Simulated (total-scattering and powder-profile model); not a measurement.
# Distances between atoms in InAs: the function G(r)

InAs in the cubic space group F4̄3m, with a = 6.036 Å. G(r) = 4πr(ρ(r) − ρ₀) was simulated for X-rays from the atoms' positions and thermal motion, cut at Q = 25 Å⁻¹ as a measurement would be.

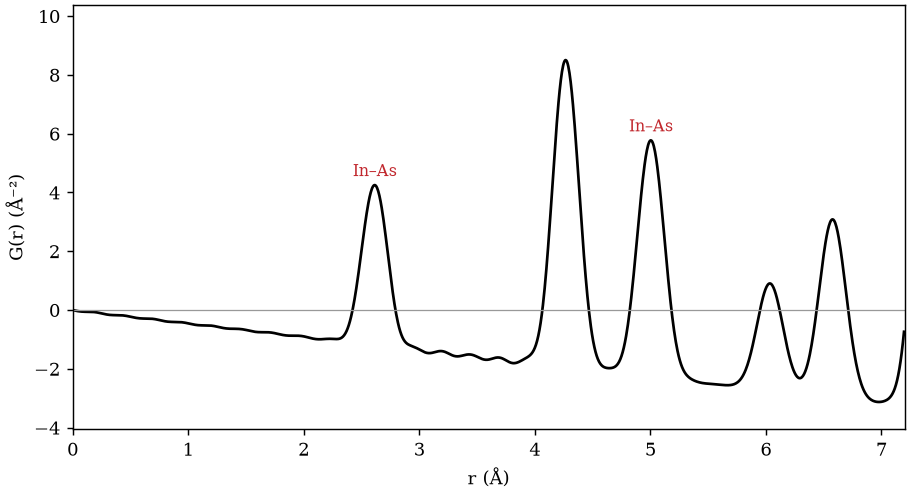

In–As pairs make the first peak, at 2.61 Å. In the structure In has four As neighbours at 2.61 Å. Next come As–As pairs at 4.27 Å and In–In pairs at 4.27 Å. With X-rays a pair counts by the product of its electrons: In–In weighs 2.2 times as much as As–As. Below the first distance there are no pairs, so G(r) falls along −4πρ₀r, here with ρ₀ = 0.036 atoms/Å³; the ripples on that line and between the peaks come from the cut at Q = 25 Å⁻¹.
